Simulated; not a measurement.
# Al₂O₃: does the functional matter for S of holes?

Al₂O₃ in the orthorhombic space group Cmc2₁, a = 9.708 Å, b = 5.530 Å and c = 4.941 Å. The same cell, computed in the unnamed code with PBEsol and r²SCAN; rigid bands, constant relaxation time.

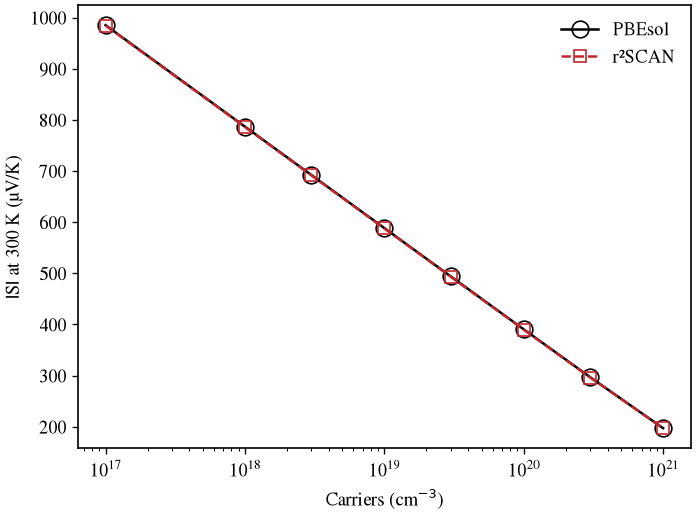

| functional | gap (eV) | |S| at 10²⁰ cm⁻³ (µV/K) |
| --- | --- | --- |
| PBEsol | 4.17 | 390 |
| r²SCAN | 4.91 | 390 |

The gap ranges from 4.17 to 4.91 eV, but |S| of holes at 10²⁰ cm⁻³ differs by less than 1 µV/K: with one kind of carrier S depends on the shape of its own band edge, not on the gap. A crystal with so wide a gap can hardly be doped like this; the curves show what its bands alone would give. This is not the usual form of Al₂O₃, which has the space group R3̄c.

Measured cost of this study's runs, whether or not they are used above (unnamed code, Al2O3, 10 atoms, k-mesh 4×4×4, cutoff 600 eV), all on 8 threads of Arm Neoverse V2, shared host:

| run | level | dense mesh | runs | wall time |
| --- | --- | --- | --- | --- |
| SCF | PBEsol | – | 1 | 1.6 s |
| cell relaxation | PBEsol | – | 2 | 6.1 to 12 s each |
| SCF, dense-mesh levels and bands, from a saved state | PBEsol | 8×8×8 | 1 | 14 s |
| SCF and states at listed k-points, from a saved state | PBEsol | – | 3 | 3.3 to 16 s each |
| SCF | r2SCAN | – | 1 | 3.7 s |
| SCF, dense-mesh levels and bands, from a saved state | r2SCAN | 8×8×8 | 1 | 17 s |
| SCF and states at listed k-points, from a saved state | r2SCAN | – | 3 | 4.2 to 20 s each |

Each time is that of one step. Some steps read the files of earlier runs, which need not all be listed here.
